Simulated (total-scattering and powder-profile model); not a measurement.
# Lines and peaks in the powder pattern of CaMg₂Bi₂

CaMg₂Bi₂ (space group P3̄m1, No. 164); a = 4.730 Å and c = 7.680 Å. The scan is simulated, not measured: kinematic lines for Cu Kα₁ radiation, an instrument's peak width, crystallites of 25 nm and a microstrain of 0.1 %, a background and counting noise; each point is the mean of eight steps.

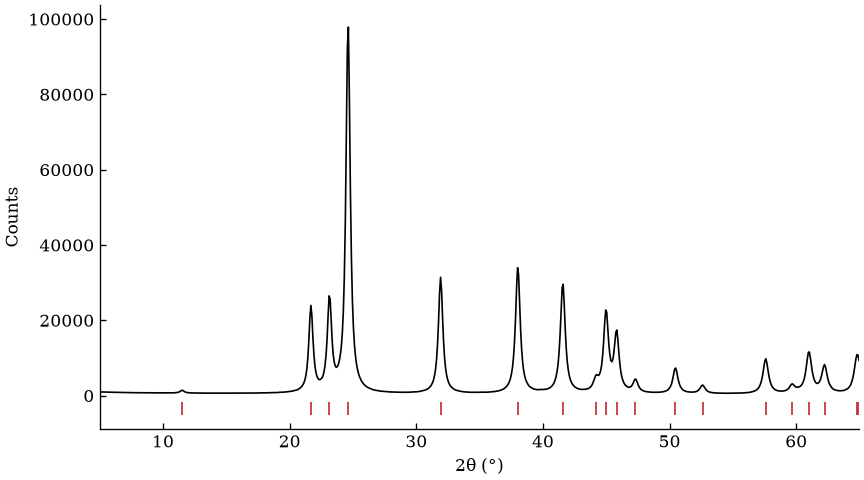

The ticks mark the lines that reach 0.4 % of the strongest. Of the 16 that reach 3 % of the strongest, 14 form maxima of their own and two merge with neighbours. The highest peak, at 24.61°, is (011) with d = 3.614 Å.
